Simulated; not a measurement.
Input file:

```
crystal:
  lattice: { a: 2.95449852, b: 2.95449852, c: 2.95449852, alpha: 90.0, beta: 90.0, gamma: 90.0 }
  space_group: 221
  reduce_to_primitive: true
  atoms:
    - { symbol: Ru, wyckoff: "1a", position: [0.0, 0.0, 0.0] }
    - { symbol: Si, wyckoff: "1b", position: [0.5, 0.5, 0.5] }
hamiltonian:
  xc: rpbe
  pseudopotentials: { kind: paw }
  dispersion: d4
  hubbard:
    sites: [{ species: Ru, l: d, u_eff: 3.0 }]
    projectors: ortho-atomic
kpoints:
  mp_grid: { grid: [9, 9, 9] }
scf:
  occupations: { method: gaussian, width: 0.05 }
output:
  forces: true
  stress: true
  eigenvalues: true
  write_density: true
  write_potential: true
  elf: true
  volumetric_format: npy
```

Launched as:

```sh
dft run input.yaml --threads 1 --pin off --max-ram 2560MiB --backend cpu --events-out ev --progress --plain --runs-dir out
```

Below, planes, directions and counts refer to the conventional cell (a = 2.95 Å, b = 2.95 Å, c = 2.95 Å, α = 90.00°, β = 90.00°, γ = 90.00°).

Space group Pm-3m; a structure from a database of computed crystals, not necessarily the ambient phase; computed pressure about −16 GPa in this cell.

Method: the program Kohn-Sham DFT of a periodic cell, RPBE with D4, DFT+U, built-in PAW.

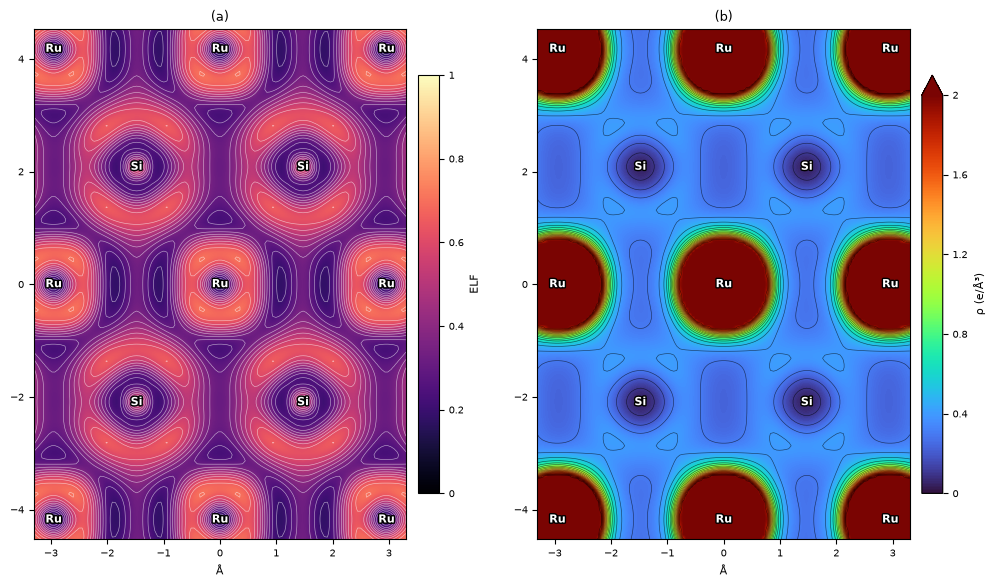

SiRu. (a) electron localisation function; (b) valence charge density (pseudo) on the (011) plane of the conventional cell.

Describe what can be read from this map.

Atoms in the plane: Ru and Si. Si–Ru (2.56 Å): the density is about 0.42 e/Å³ at the midpoint; the ELF peaks at about 0.65 in the valence shell of Si, 0.9 Å from its nucleus, and is about 0.40 at the midpoint. Between the atoms the lowest density in this plane is 0.23 e/Å³. The features right at Ru lie inside the PAW spheres, where the map follows smoothed inner orbitals and isn't to be read closely.

Does the calculation make it a metal, or give it a gap?

It is gapless in this calculation (a metal or semimetal).

Run time: a run of the RPBE+D4+U single point behind this (2 atoms in its input) needed 1.7 s of wall time on one thread of Intel Xeon 6975P-C (Granite Rapids), with a peak memory of 0.3 GiB. The host was shared, and the program was a development build.
